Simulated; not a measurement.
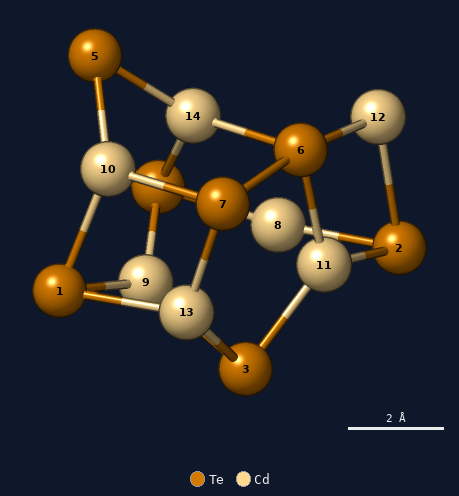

The structure as given in the input (ball-and-stick view, seen at a tilt; atoms are numbered from 1 in the order of the input). Sticks mark near contacts.

Molecular dynamics of Cd7Te7 (part 1 of 2)

- system: Cd7Te7 (Cd7Te7 zinc blende off sphere)
- method: RKS r2SCAN/def2-SVP

The geometry comes from this level: PBE-D4/def2-SVP. Figures and captions count atoms from 1; the log counts them from 0 in places.

The input
```yaml
crystal:
  periodic: [false, false, false]
  atoms:
    - {symbol: Te, position_ang: [1.420553, -3.704127, 0.462982]}
    - {symbol: Te, position_ang: [-2.428261, 2.758045, -2.764348]}
    - {symbol: Te, position_ang: [0.280320, -1.225183, -3.075323]}
    - {symbol: Te, position_ang: [-2.864574, -0.982958, 0.904433]}
    - {symbol: Te, position_ang: [0.420266, -0.561512, 4.280573]}
    - {symbol: Te, position_ang: [1.112992, 2.182346, 0.405476]}
    - {symbol: Te, position_ang: [3.517407, 0.295200, 0.475625]}
    - {symbol: Cd, position_ang: [-3.116400, 0.774591, -1.106137]}
    - {symbol: Cd, position_ang: [-0.701118, -2.143258, -0.503745]}
    - {symbol: Cd, position_ang: [1.936719, -1.483716, 2.204522]}
    - {symbol: Cd, position_ang: [-0.045635, 1.315346, -2.048021]}
    - {symbol: Cd, position_ang: [-1.292402, 3.840325, -0.046862]}
    - {symbol: Cd, position_ang: [2.384899, -1.589512, -1.218462]}
    - {symbol: Cd, position_ang: [-0.624767, 0.524414, 2.029290]}
basis:
  gaussian: {orbitals: def2-SVP}
hamiltonian: {xc: {name: r2SCAN}}
md: {timestep: 0.5 fs, n_steps: 15, ensemble: nve, temperature: 700, initial_velocities: maxwell_boltzmann, seed: 785}
scf: {omitted_lower_state_checks: [starts]}
```

Run on 2 CPU threads, shared host.

Run as:
```bash
dft run in.yaml --threads 2 --pin off --events-out ev --progress --plain --max-ram 31744MiB --backend cuda --devices 0, --max-vram 18GiB
```

The program's output
```
Functional definition: r2SCAN
  name "r2SCAN"
  cite "Furness, Kaplan, Ning, Perdew & Sun, J. Phys. Chem. Lett. 11, 8208 (2020) doi:10.1021/acs.jpclett.0c02405"
  cite "Furness, Kaplan, Ning, Perdew & Sun, J. Phys. Chem. Lett. 11, 9248 (2020) doi:10.1021/acs.jpclett.0c03077"
  parent r2scan
  parameter k0 = 0.174
  parameter k1 = 0.065
  parameter a1 = 4.9479
  exchange = r2scan_x(k0 = k0, k1 = k1, a1 = a1)
  correlation = r2scan_c
these checks for a lower state are left out or cut short: starts
4396 factors; their error is unknown
mean field evaluation 1: about -83038.4834 eV, gradient 5.7e1 eV
mean field evaluation 2: about -82888.0966 eV, gradient 1.8e2 eV
mean field evaluation 4: about -83045.6149 eV, gradient 2.8e1 eV
mean field evaluation 8: about -83048.7332 eV, gradient 1.6e0 eV
mean field evaluation 16: about -83048.6952 eV, gradient 3.7e-2 eV
mean field -83048.69520143 eV, -3051.9832562252 hartree, gradient 4.0e-5 eV, S^2 0.000000; 0 other end points of the search recorded, 0 dependent functions left out
the calculation of the forces begins
reference -83048.69521808 eV, -3051.9832568368 hartree; 154, 154 occupied and 245, 245 virtual orbitals, 4396 factors
md step     0: t =     0.00 fs  T =   700.0 K  F+E_penalty+E_count = -83048.69520143 eV  E_kin = 1.085784 eV  conserved = -83047.60941744 eV  (37 SCF iters)
these checks for a lower state are left out or cut short: starts, cluster_reference, orbital_swaps, neighbouring_geometries, increment
4396 factors; their error is unknown
mean field evaluation 32: about -83048.6960 eV, gradient 2.4e-5 eV
mean field -83048.69596103 eV, -3051.9832841399 hartree, gradient 2.4e-5 eV, S^2 0.000000; 0 other end points of the search recorded, 0 dependent functions left out
[... from here on the field's lines of each further geometry are left out, up to the last ...]
md step     1: t =     0.50 fs  T =   700.5 K  F+E_penalty+E_count = -83048.69596103 eV  E_kin = 1.086544 eV  conserved = -83047.60941733 eV  (38 SCF iters)
md step     2: t =     1.00 fs  T =   700.8 K  F+E_penalty+E_count = -83048.69647972 eV  E_kin = 1.087062 eV  conserved = -83047.60941771 eV  (38 SCF iters)
md step     3: t =     1.50 fs  T =   701.0 K  F+E_penalty+E_count = -83048.69675686 eV  E_kin = 1.087339 eV  conserved = -83047.60941774 eV  (38 SCF iters)
md step     4: t =     2.00 fs  T =   701.0 K  F+E_penalty+E_count = -83048.69679308 eV  E_kin = 1.087375 eV  conserved = -83047.60941764 eV  (38 SCF iters)
md step     5: t =     2.50 fs  T =   700.9 K  F+E_penalty+E_count = -83048.69658920 eV  E_kin = 1.087172 eV  conserved = -83047.60941759 eV  (38 SCF iters)
md step     6: t =     3.00 fs  T =   700.6 K  F+E_penalty+E_count = -83048.69614604 eV  E_kin = 1.086729 eV  conserved = -83047.60941754 eV  (38 SCF iters)
md step     7: t =     3.50 fs  T =   700.2 K  F+E_penalty+E_count = -83048.69546469 eV  E_kin = 1.086047 eV  conserved = -83047.60941747 eV  (38 SCF iters)
md step     8: t =     4.00 fs  T =   699.6 K  F+E_penalty+E_count = -83048.69454667 eV  E_kin = 1.085129 eV  conserved = -83047.60941762 eV  (38 SCF iters)
md step     9: t =     4.50 fs  T =   698.8 K  F+E_penalty+E_count = -83048.69339278 eV  E_kin = 1.083976 eV  conserved = -83047.60941723 eV  (38 SCF iters)
md step    10: t =     5.00 fs  T =   697.9 K  F+E_penalty+E_count = -83048.69200529 eV  E_kin = 1.082588 eV  conserved = -83047.60941685 eV  (37 SCF iters)
md step    11: t =     5.50 fs  T =   696.9 K  F+E_penalty+E_count = -83048.69038618 eV  E_kin = 1.080970 eV  conserved = -83047.60941649 eV  (37 SCF iters)
md step    12: t =     6.00 fs  T =   695.7 K  F+E_penalty+E_count = -83048.68853789 eV  E_kin = 1.079121 eV  conserved = -83047.60941642 eV  (38 SCF iters)
md step    13: t =     6.50 fs  T =   694.4 K  F+E_penalty+E_count = -83048.68646261 eV  E_kin = 1.077046 eV  conserved = -83047.60941644 eV  (37 SCF iters)
md step    14: t =     7.00 fs  T =   692.9 K  F+E_penalty+E_count = -83048.68416262 eV  E_kin = 1.074746 eV  conserved = -83047.60941627 eV  (38 SCF iters)
the calculation of the forces begins
reference -83048.68165774 eV, -3051.9827585039 hartree; 154, 154 occupied and 245, 245 virtual orbitals, 4396 factors
these checks for a lower state are left out or cut short: starts
4396 factors; their error is unknown
mean field -83048.68164110 eV, -3051.9827578921 hartree, gradient 2.5e-5 eV, S^2 0.000000; 0 other end points of the search recorded, 0 dependent functions left out
the calculation of the forces begins
reference -83048.68165774 eV, -3051.9827585039 hartree; 154, 154 occupied and 245, 245 virtual orbitals, 4396 factors
md step    15: t =     7.50 fs  T =   691.3 K  F+E_penalty+E_count = -83048.68164110 eV  E_kin = 1.072225 eV  conserved = -83047.60941630 eV  (17 SCF iters)
```

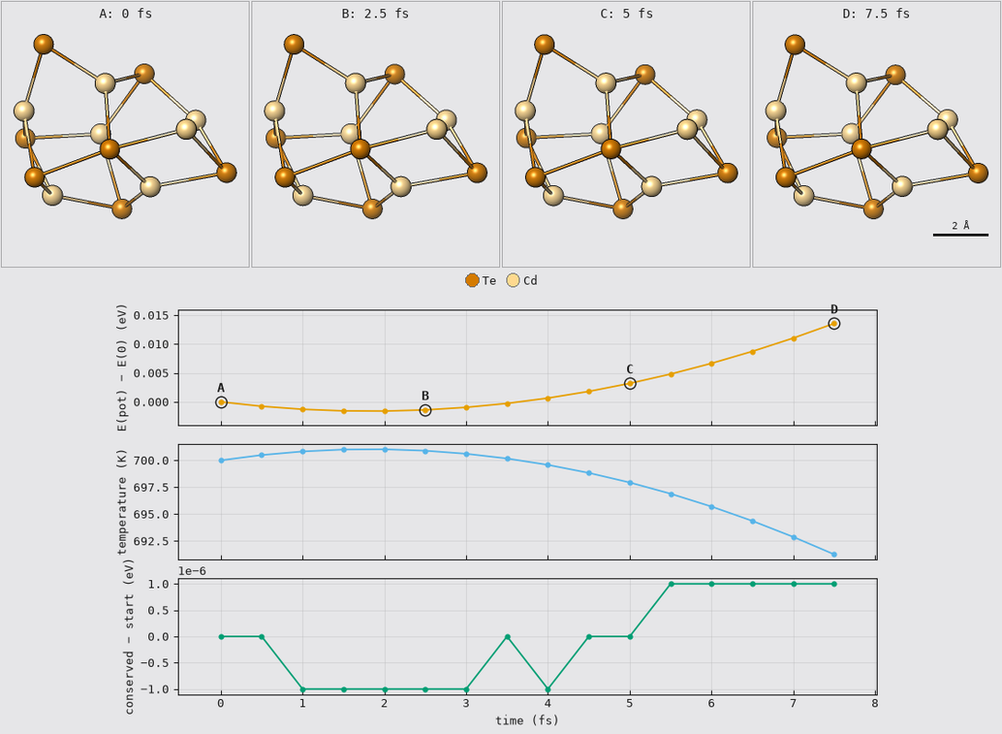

Frames of the molecular dynamics (ball-and-stick, seen at a tilt) above the curves, on which the letters mark them. The trajectory kept here has 16 frames over 7.5 fs. The temperature starts at 700 K, ranges from 691 to 701 K and averages 696 K over the second half. The potential energy ends 0.014 eV above its first value. The conserved quantity stays within 2e-06 eV. After an unweighted best fit of the last frame on the first, the root-mean-square displacement is 0.03 Å, and Te4 has moved furthest (0.05 Å).

```
Total energy: -83048.68165774 eV, -3051.9827585039 hartree
Atom 0 at     1.399426    -3.713518     0.475370 Å, force     0.059033     0.212864    -0.031792 eV/Å
Atom 1 at    -2.419499     2.770871    -2.776469 Å, force    -0.082398    -0.260582     0.340780 eV/Å
Atom 2 at     0.291952    -1.198171    -3.072113 Å, force     0.004069     0.005634     0.144681 eV/Å
Atom 3 at    -2.838939    -0.998027     0.870867 Å, force    -0.081038     0.061538     0.141623 eV/Å
Atom 4 at     0.436294    -0.554820     4.273376 Å, force    -0.055332     0.029321     0.123976 eV/Å
Atom 5 at     1.099742     2.184129     0.408310 Å, force    -0.043726     0.056380     0.008386 eV/Å
Atom 6 at     3.513942     0.267773     0.467500 Å, force    -0.006400    -0.028800     0.012526 eV/Å
Atom 7 at    -3.144080     0.761365    -1.097907 Å, force     0.154857     0.340838    -0.311226 eV/Å
Atom 8 at    -0.695970    -2.157429    -0.489637 Å, force     0.164210    -0.032010    -0.152696 eV/Å
Atom 9 at     1.929136    -1.461366     2.213525 Å, force     0.075675    -0.110365    -0.190907 eV/Å
Atom 10 at    -0.061448     1.334838    -2.040396 Å, force    -0.019268    -0.080482    -0.058443 eV/Å
Atom 11 at    -1.291236     3.824600    -0.052216 Å, force     0.003529    -0.060379    -0.068961 eV/Å
Atom 12 at     2.391837    -1.599294    -1.230869 Å, force    -0.135575    -0.077362     0.099910 eV/Å
Atom 13 at    -0.614429     0.539533     2.056414 Å, force    -0.037636    -0.056596    -0.057858 eV/Å
Dipole moment:    -0.621538     0.504557    -0.719840 e Å
Checks for a lower state left out: starts
```

Trajectory as extended XYZ (Å, eV, eV/Å), 15 of the 16 frames kept, from step=0 to step=15
```
14
Properties=species:S:1:pos:R:3:forces:R:3 step=0 time_fs=0.0 energy=-83048.69520 temperature=700.0
Te    1.4206   -3.7041    0.4630   -0.0305   0.1579  -0.0406
Te   -2.4283    2.7580   -2.7643    0.0427  -0.1210   0.1578
Te    0.2803   -1.2252   -3.0753    0.0370   0.0542   0.1246
Te   -2.8646   -0.9830    0.9044    0.0518   0.0888  -0.1470
Te    0.4203   -0.5615    4.2806    0.0287   0.0218  -0.1783
Te    1.1130    2.1823    0.4055   -0.1124   0.0473  -0.0332
Te    3.5174    0.2952    0.4756   -0.0361  -0.1190  -0.0364
Cd   -3.1164    0.7746   -1.1061    0.0506   0.0428  -0.0037
Cd   -0.7011   -2.1433   -0.5037    0.0546  -0.0406   0.0076
Cd    1.9367   -1.4837    2.2045   -0.0430   0.0381   0.0263
Cd   -0.0456    1.3153   -2.0480   -0.0648  -0.0006  -0.0227
Cd   -1.2924    3.8403   -0.0469    0.0342  -0.0767  -0.0446
Cd    2.3849   -1.5895   -1.2185   -0.0636  -0.0087   0.0739
Cd   -0.6248    0.5244    2.0293    0.0508  -0.0843   0.1163
14
Properties=species:S:1:pos:R:3:forces:R:3 step=1 time_fs=0.5 energy=-83048.69596 temperature=700.5
Te    1.4191   -3.7048    0.4638   -0.0247   0.1624  -0.0401
Te   -2.4277    2.7589   -2.7652    0.0342  -0.1319   0.1713
Te    0.2811   -1.2234   -3.0751    0.0347   0.0509   0.1264
Te   -2.8629   -0.9840    0.9022    0.0434   0.0868  -0.1280
Te    0.4213   -0.5611    4.2801    0.0232   0.0224  -0.1591
Te    1.1121    2.1825    0.4057   -0.1078   0.0479  -0.0305
Te    3.5172    0.2934    0.4751   -0.0344  -0.1130  -0.0332
Cd   -3.1183    0.7737   -1.1056    0.0582   0.0640  -0.0254
Cd   -0.7008   -2.1442   -0.5028    0.0619  -0.0399  -0.0030
Cd    1.9362   -1.4822    2.2051   -0.0355   0.0282   0.0121
Cd   -0.0467    1.3167   -2.0475   -0.0620  -0.0058  -0.0251
Cd   -1.2923    3.8393   -0.0472    0.0323  -0.0758  -0.0463
Cd    2.3854   -1.5902   -1.2193   -0.0685  -0.0135   0.0759
Cd   -0.6241    0.5254    2.0311    0.0450  -0.0829   0.1050
14
Properties=species:S:1:pos:R:3:forces:R:3 step=2 time_fs=1.0 energy=-83048.69648 temperature=700.8
Te    1.4177   -3.7054    0.4646   -0.0188   0.1668  -0.0396
Te   -2.4271    2.7598   -2.7660    0.0258  -0.1425   0.1847
Te    0.2819   -1.2216   -3.0749    0.0325   0.0477   0.1281
Te   -2.8612   -0.9850    0.9000    0.0349   0.0849  -0.1088
Te    0.4224   -0.5606    4.2796    0.0177   0.0229  -0.1398
Te    1.1112    2.1826    0.4059   -0.1032   0.0486  -0.0277
Te    3.5170    0.2916    0.4745   -0.0326  -0.1070  -0.0301
Cd   -3.1201    0.7728   -1.1050    0.0657   0.0850  -0.0470
Cd   -0.7005   -2.1451   -0.5018    0.0691  -0.0392  -0.0136
Cd    1.9357   -1.4807    2.2057   -0.0280   0.0183  -0.0022
Cd   -0.0477    1.3180   -2.0470   -0.0592  -0.0110  -0.0275
Cd   -1.2923    3.8382   -0.0476    0.0304  -0.0749  -0.0480
Cd    2.3859   -1.5908   -1.2201   -0.0734  -0.0182   0.0779
Cd   -0.6234    0.5265    2.0329    0.0392  -0.0814   0.0936
14
Properties=species:S:1:pos:R:3:forces:R:3 step=3 time_fs=1.5 energy=-83048.69676 temperature=701.0
Te    1.4163   -3.7061    0.4655   -0.0130   0.1711  -0.0391
Te   -2.4265    2.7607   -2.7669    0.0173  -0.1529   0.1979
Te    0.2826   -1.2198   -3.0747    0.0302   0.0444   0.1297
Te   -2.8594   -0.9860    0.8977    0.0264   0.0830  -0.0897
Te    0.4235   -0.5602    4.2792    0.0122   0.0235  -0.1203
Te    1.1104    2.1827    0.4060   -0.0986   0.0492  -0.0250
Te    3.5167    0.2897    0.4740   -0.0307  -0.1010  -0.0269
Cd   -3.1220    0.7719   -1.1044    0.0732   0.1059  -0.0684
Cd   -0.7001   -2.1461   -0.5009    0.0764  -0.0385  -0.0242
Cd    1.9352   -1.4792    2.2063   -0.0203   0.0083  -0.0165
Cd   -0.0488    1.3193   -2.0465   -0.0563  -0.0162  -0.0300
Cd   -1.2922    3.8372   -0.0479    0.0284  -0.0739  -0.0496
Cd    2.3863   -1.5915   -1.2210   -0.0784  -0.0230   0.0798
Cd   -0.6227    0.5275    2.0347    0.0333  -0.0798   0.0822
```

Time and hardware: the run behind this (14 atoms in its input) took 1.9 min of wall time on one NVIDIA H100 GPU, with 2 threads of AMD EPYC 7R13. The machine and GPU were shared, so the time is rough. The program was a development build.
